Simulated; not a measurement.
# How the atoms sit in Li₂CuO₂

Li₂CuO₂ (space group Immm, No. 71), a = 2.902 Å, b = 3.715 Å and c = 9.318 Å. Cell and atoms were relaxed with PBE.

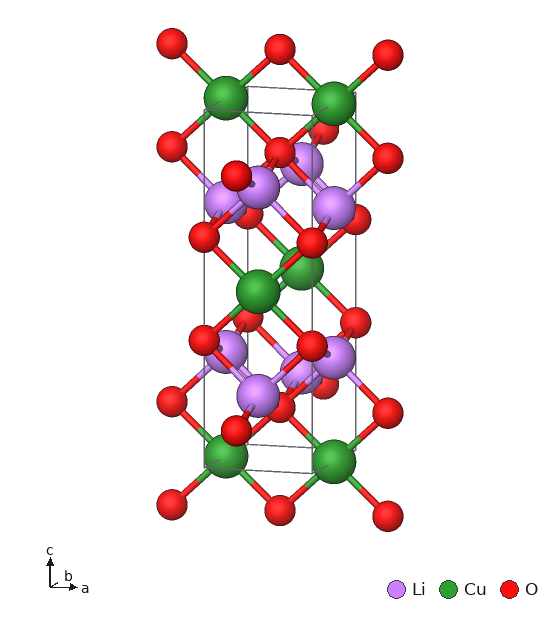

Thin lines mark the conventional cell. Atoms beyond the cell are drawn where they complete the neighbours of those inside.

Each Li has four O neighbours, 1.95–2.00 Å away. Around each Cu lie four O, in a flat square, 1.98 Å away. Each O is bound to two Cu and four Li. The bonds link all atoms into one three-dimensional net.

With 2 formula units in a cell of 100.5 Å³ the density is 3.62 g/cm³.

The run (cell relaxation, PBE, spin-polarised, Li2CuO2, 10 atoms, k-mesh 8×8×8, cutoff 420 eV) took 1.8 min on 4 threads of Arm Neoverse V2, shared host.
